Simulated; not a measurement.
**Si2H6 (singlet): RPA-PBE over a scan of the distance Si1–H5 along a hydrogen transfer, cc-pVDZ**

Aim: run Si2H6 (singlet) with these functionals over a scan of the distance Si1–H5 along a hydrogen transfer, and hold them against the top wave-function level at the same points.

Method: cc-pVDZ, all electrons in the functionals, frozen cores in the correlation of double hybrids and RPA; program: unnamed code, Gaussian basis.

To be run: RPA-PBE, at 1.381 Å; 1.485 Å; 1.610 Å; 1.734 Å; 1.859 Å; 1.984 Å; 2.109 Å; 2.234 Å; 2.359 Å.

7 further runs of the same task are left out: 1 for a known fault of the program, 5 that didn't finish, 1 set aside as unsound or not needed.

### Step 1. The geometry

The geometry derives from fragments relaxed apart (PBE0/def2-TZVP) and kept rigid, so it is no stationary point. A hydrogen atom is moved between rigid fragments.

8 atoms, charge 0, spin multiplicity 1.

Atoms are counted from 1 here; the program's logs count them from 0.

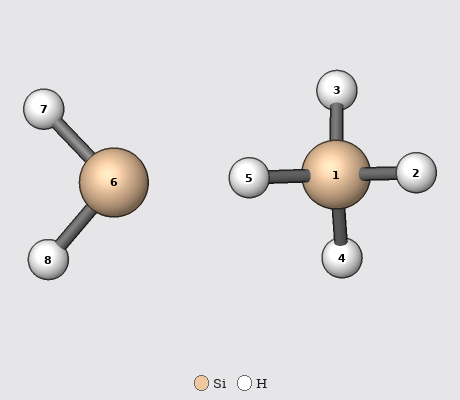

The geometry (silicon light orange, hydrogen white); atoms are numbered from 1 in the order of the file.

Coordinates:

| atom | x (Å) | y (Å) | z (Å) |
| --- | --- | --- | --- |
| Si1 | -1.8578 | 0.0283 | 0.0000 |
| H2 | -2.3527 | 1.4280 | 0.0000 |
| H3 | -2.3527 | -0.6715 | 1.2122 |
| H4 | -2.3527 | -0.6715 | -1.2122 |
| H5 | -0.3732 | 0.0283 | 0.0000 |
| Si6 | 1.9412 | 0.0283 | 0.0000 |
| H7 | 2.5534 | -0.8460 | 1.0900 |
| H8 | 2.5534 | -0.8460 | -1.0900 |

No dispersion term is added.

The geometry shown and the zero of energy belong to the point 1.485 Å. The yardstick, UCCSD(T), and other wave-function levels (R restricted, U unrestricted, valence and pair active spaces) come from earlier runs.

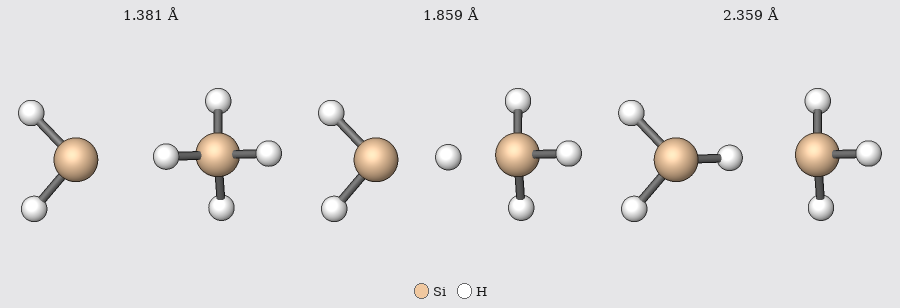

Three points of the scan; sticks are drawn by distance.

### Step 2. RPA-PBE, 1.381 Å

in.yaml

```yaml
crystal:
  periodic: [false, false, false]
  atoms:
    - {symbol: Si, position_ang: [-1.856112, 0.028327, 0.000001]}
    - {symbol: H, position_ang: [-2.350984, 1.428035, 0.000001]}
    - {symbol: H, position_ang: [-2.350983, -0.671527, 1.212184]}
    - {symbol: H, position_ang: [-2.350984, -0.671527, -1.212182]}
    - {symbol: H, position_ang: [-0.475112, 0.028327, 0.000000]}
    - {symbol: Si, position_ang: [1.942888, 0.028327, -0.000001]}
    - {symbol: H, position_ang: [2.555068, -0.845957, 1.090012]}
    - {symbol: H, position_ang: [2.555068, -0.845957, -1.090013]}
basis:
  gaussian: {orbitals: cc-pVDZ}
magnetization: {spin_polarized: true, initial_magnetization: 0}
hamiltonian: {xc: {name: PBE}}
correlation: {method: rpa, electrons: outside_noble_gas}
```

Started as:

```bash
dft run in.yaml --threads 1 --pin off --events-out ev --progress --plain --max-ram 2393MiB
```

The log of the run:

```text
Functional definition: PBE
  name "PBE"
  cite "Perdew, Burke & Ernzerhof, Phys. Rev. Lett. 77, 3865 (1996) doi:10.1103/PhysRevLett.77.3865"
  parent pbe
  parameter kappa = 0.804
  parameter beta = 0.06672455060314922
  exchange = pbe_x(kappa = kappa, mu = beta*pi^2/3)
  correlation = pbe_c(beta = beta)
624 factors; integrals over basis functions are off by at most 1.3e-3 eV
mean field evaluation 1: about -15839.7653 eV, gradient 1.1e1 eV
mean field evaluation 2: about -15839.7591 eV, gradient 1.1e1 eV
mean field evaluation 4: about -15840.8441 eV, gradient 3.4e0 eV
mean field evaluation 8: about -15840.9896 eV, gradient 3.1e-2 eV
mean field evaluation 16: about -15839.3062 eV, gradient 4.0e0 eV
mean field -15840.98961978 eV, -582.1456311186 hartree, gradient 9.0e-6 eV, S^2 0.000000; 3 other end points of the search recorded, 0 dependent functions left out
10 core orbitals not correlated: weight in the atoms' cores, before any rotation towards them, 1.000 or more for the frozen orbitals, at most 0.000 for the correlated occupied ones
reference -15815.86775014 eV, -581.2224194374 hartree; 7, 7 occupied and 49, 49 virtual orbitals, 624 factors
Total energy: -15828.34307859 eV, -581.6808793020 hartree
```

Wall time 3.8 s (1 thread of Arm Neoverse V1, shared host).

From the report: ⟨S²⟩ of the determinant 0.000 (pure singlet: 0.00).

### Step 3. RPA-PBE, 1.485 Å

in.yaml

```yaml
crystal:
  periodic: [false, false, false]
  atoms:
    - {symbol: Si, position_ang: [-1.857791, 0.028327, 0.000001]}
    - {symbol: H, position_ang: [-2.352663, 1.428035, 0.000001]}
    - {symbol: H, position_ang: [-2.352662, -0.671527, 1.212184]}
    - {symbol: H, position_ang: [-2.352663, -0.671527, -1.212182]}
    - {symbol: H, position_ang: [-0.373176, 0.028327, 0.000000]}
    - {symbol: Si, position_ang: [1.941209, 0.028327, -0.000001]}
    - {symbol: H, position_ang: [2.553390, -0.845957, 1.090012]}
    - {symbol: H, position_ang: [2.553389, -0.845957, -1.090013]}
basis:
  gaussian: {orbitals: cc-pVDZ}
magnetization: {spin_polarized: true, initial_magnetization: 0}
hamiltonian: {xc: {name: PBE}}
correlation: {method: rpa, electrons: outside_noble_gas}
```

Same command.

The log of the run:

```text
Functional definition: PBE
  name "PBE"
  cite "Perdew, Burke & Ernzerhof, Phys. Rev. Lett. 77, 3865 (1996) doi:10.1103/PhysRevLett.77.3865"
  parent pbe
  parameter kappa = 0.804
  parameter beta = 0.06672455060314922
  exchange = pbe_x(kappa = kappa, mu = beta*pi^2/3)
  correlation = pbe_c(beta = beta)
624 factors; integrals over basis functions are off by at most 1.2e-3 eV
mean field evaluation 1: about -15840.0163 eV, gradient 1.1e1 eV
mean field evaluation 2: about -15840.0100 eV, gradient 1.1e1 eV
mean field evaluation 4: about -15841.0032 eV, gradient 3.8e0 eV
mean field evaluation 8: about -15841.1826 eV, gradient 3.2e-2 eV
mean field evaluation 16: about -15841.1827 eV, gradient 1.1e-6 eV
mean field evaluation 32: about -15841.0302 eV, gradient 1.3e0 eV
mean field -15841.18265210 eV, -582.1527249252 hartree, gradient 1.1e-6 eV, S^2 0.000000; 3 other end points of the search recorded, 0 dependent functions left out
10 core orbitals not correlated: weight in the atoms' cores, before any rotation towards them, 1.000 or more for the frozen orbitals, at most 0.000 for the correlated occupied ones
reference -15815.93716787 eV, -581.2249704920 hartree; 7, 7 occupied and 49, 49 virtual orbitals, 624 factors
Total energy: -15828.45322051 eV, -581.6849269430 hartree
```

It took 4.4 s on 1 thread of Arm Neoverse V1, shared host.

From the report: ⟨S²⟩ of the determinant 0.000 (pure singlet: 0.00).

### Step 4. RPA-PBE, 1.610 Å

in.yaml

```yaml
crystal:
  periodic: [false, false, false]
  atoms:
    - {symbol: Si, position_ang: [-1.859822, 0.028327, 0.000001]}
    - {symbol: H, position_ang: [-2.354694, 1.428035, 0.000001]}
    - {symbol: H, position_ang: [-2.354693, -0.671527, 1.212184]}
    - {symbol: H, position_ang: [-2.354694, -0.671527, -1.212182]}
    - {symbol: H, position_ang: [-0.249822, 0.028327, 0.000000]}
    - {symbol: Si, position_ang: [1.939178, 0.028327, -0.000001]}
    - {symbol: H, position_ang: [2.551358, -0.845957, 1.090012]}
    - {symbol: H, position_ang: [2.551358, -0.845957, -1.090013]}
basis:
  gaussian: {orbitals: cc-pVDZ}
magnetization: {spin_polarized: true, initial_magnetization: 0}
hamiltonian: {xc: {name: PBE}}
correlation: {method: rpa, electrons: outside_noble_gas}
```

The command is unchanged.

The log of the run:

```text
Functional definition: PBE
  name "PBE"
  cite "Perdew, Burke & Ernzerhof, Phys. Rev. Lett. 77, 3865 (1996) doi:10.1103/PhysRevLett.77.3865"
  parent pbe
  parameter kappa = 0.804
  parameter beta = 0.06672455060314922
  exchange = pbe_x(kappa = kappa, mu = beta*pi^2/3)
  correlation = pbe_c(beta = beta)
624 factors; integrals over basis functions are off by at most 1.4e-3 eV
mean field evaluation 1: about -15840.0729 eV, gradient 1.1e1 eV
mean field evaluation 2: about -15840.0669 eV, gradient 1.1e1 eV
mean field evaluation 4: about -15840.9128 eV, gradient 4.6e0 eV
mean field evaluation 8: about -15841.1878 eV, gradient 4.3e-2 eV
mean field evaluation 16: about -15841.1878 eV, gradient 1.3e-6 eV
mean field evaluation 32: about -15841.0188 eV, gradient 1.4e0 eV
mean field -15841.18777290 eV, -582.1529131115 hartree, gradient 1.3e-6 eV, S^2 0.000000; 3 other end points of the search recorded, 0 dependent functions left out
10 core orbitals not correlated: weight in the atoms' cores, before any rotation towards them, 1.000 or more for the frozen orbitals, at most 0.000 for the correlated occupied ones
reference -15815.75297771 eV, -581.2182016286 hartree; 7, 7 occupied and 49, 49 virtual orbitals, 624 factors
Total energy: -15828.34633092 eV, -581.6809988230 hartree
```

It took 4.1 s on 1 thread of Arm Neoverse V1, shared host.

From the report: ⟨S²⟩ of the determinant 0.000 (pure singlet: 0.00).

From 1.485 Å: +10.3 kJ/mol.

### Step 5. RPA-PBE, 1.734 Å

in.yaml

```yaml
crystal:
  periodic: [false, false, false]
  atoms:
    - {symbol: Si, position_ang: [-1.861831, 0.028327, 0.000001]}
    - {symbol: H, position_ang: [-2.356703, 1.428035, 0.000001]}
    - {symbol: H, position_ang: [-2.356702, -0.671527, 1.212184]}
    - {symbol: H, position_ang: [-2.356703, -0.671527, -1.212182]}
    - {symbol: H, position_ang: [-0.127831, 0.028327, 0.000000]}
    - {symbol: Si, position_ang: [1.937169, 0.028327, -0.000001]}
    - {symbol: H, position_ang: [2.549350, -0.845957, 1.090012]}
    - {symbol: H, position_ang: [2.549349, -0.845957, -1.090013]}
basis:
  gaussian: {orbitals: cc-pVDZ}
magnetization: {spin_polarized: true, initial_magnetization: 0}
hamiltonian: {xc: {name: PBE}}
correlation: {method: rpa, electrons: outside_noble_gas}
```

The command is unchanged.

The log of the run:

```text
Functional definition: PBE
  name "PBE"
  cite "Perdew, Burke & Ernzerhof, Phys. Rev. Lett. 77, 3865 (1996) doi:10.1103/PhysRevLett.77.3865"
  parent pbe
  parameter kappa = 0.804
  parameter beta = 0.06672455060314922
  exchange = pbe_x(kappa = kappa, mu = beta*pi^2/3)
  correlation = pbe_c(beta = beta)
624 factors; integrals over basis functions are off by at most 1.6e-3 eV
mean field evaluation 1: about -15839.9936 eV, gradient 1.0e1 eV
mean field evaluation 2: about -15839.9869 eV, gradient 1.0e1 eV
mean field evaluation 4: about -15840.5511 eV, gradient 6.2e0 eV
mean field evaluation 8: about -15841.0711 eV, gradient 6.5e-2 eV
mean field evaluation 16: about -15841.0712 eV, gradient 2.0e-6 eV
mean field evaluation 32: about -15841.0657 eV, gradient 3.3e-1 eV
mean field -15841.07119347 eV, -582.1486288965 hartree, gradient 2.0e-6 eV, S^2 0.000000; 3 other end points of the search recorded, 0 dependent functions left out
10 core orbitals not correlated: weight in the atoms' cores, before any rotation towards them, 1.000 or more for the frozen orbitals, at most 0.000 for the correlated occupied ones
reference -15815.41174883 eV, -581.2056616985 hartree; 7, 7 occupied and 49, 49 virtual orbitals, 624 factors
Total energy: -15828.11848512 eV, -581.6726256441 hartree
```

Wall time 4.3 s (1 thread of Arm Neoverse V1, shared host).

From the report: ⟨S²⟩ of the determinant 0.000 (pure singlet: 0.00).

From 1.485 Å: +32.3 kJ/mol.

### Step 6. RPA-PBE, 1.859 Å

in.yaml

```yaml
crystal:
  periodic: [false, false, false]
  atoms:
    - {symbol: Si, position_ang: [-1.863856, 0.028327, 0.000001]}
    - {symbol: H, position_ang: [-2.358728, 1.428035, 0.000001]}
    - {symbol: H, position_ang: [-2.358727, -0.671527, 1.212184]}
    - {symbol: H, position_ang: [-2.358728, -0.671527, -1.212182]}
    - {symbol: H, position_ang: [-0.004856, 0.028327, 0.000000]}
    - {symbol: Si, position_ang: [1.935144, 0.028327, -0.000001]}
    - {symbol: H, position_ang: [2.547325, -0.845957, 1.090012]}
    - {symbol: H, position_ang: [2.547324, -0.845957, -1.090013]}
basis:
  gaussian: {orbitals: cc-pVDZ}
magnetization: {spin_polarized: true, initial_magnetization: 0}
hamiltonian: {xc: {name: PBE}}
correlation: {method: rpa, electrons: outside_noble_gas}
```

Launched as before.

The log of the run:

```text
Functional definition: PBE
  name "PBE"
  cite "Perdew, Burke & Ernzerhof, Phys. Rev. Lett. 77, 3865 (1996) doi:10.1103/PhysRevLett.77.3865"
  parent pbe
  parameter kappa = 0.804
  parameter beta = 0.06672455060314922
  exchange = pbe_x(kappa = kappa, mu = beta*pi^2/3)
  correlation = pbe_c(beta = beta)
626 factors; integrals over basis functions are off by at most 1.6e-3 eV
mean field evaluation 1: about -15839.8636 eV, gradient 1.0e1 eV
mean field evaluation 2: about -15839.8577 eV, gradient 1.0e1 eV
mean field evaluation 4: about -15839.7983 eV, gradient 8.9e0 eV
mean field evaluation 8: about -15840.9178 eV, gradient 8.4e-2 eV
mean field evaluation 16: about -15840.9179 eV, gradient 4.4e-6 eV
mean field evaluation 32: about -15839.7641 eV, gradient 7.8e0 eV
mean field -15840.91791927 eV, -582.1429961732 hartree, gradient 4.4e-6 eV, S^2 0.000000; 3 other end points of the search recorded, 0 dependent functions left out
10 core orbitals not correlated: weight in the atoms' cores, before any rotation towards them, 1.000 or more for the frozen orbitals, at most 0.000 for the correlated occupied ones
reference -15815.00928224 eV, -581.1908713239 hartree; 7, 7 occupied and 49, 49 virtual orbitals, 626 factors
Total energy: -15827.87217672 eV, -581.6635739772 hartree
```

Wall time 4.3 s (1 thread of Arm Neoverse V1, shared host).

From the report: ⟨S²⟩ of the determinant 0.000 (pure singlet: 0.00).

From 1.485 Å: +56.1 kJ/mol.

[end of part 1 of 2]
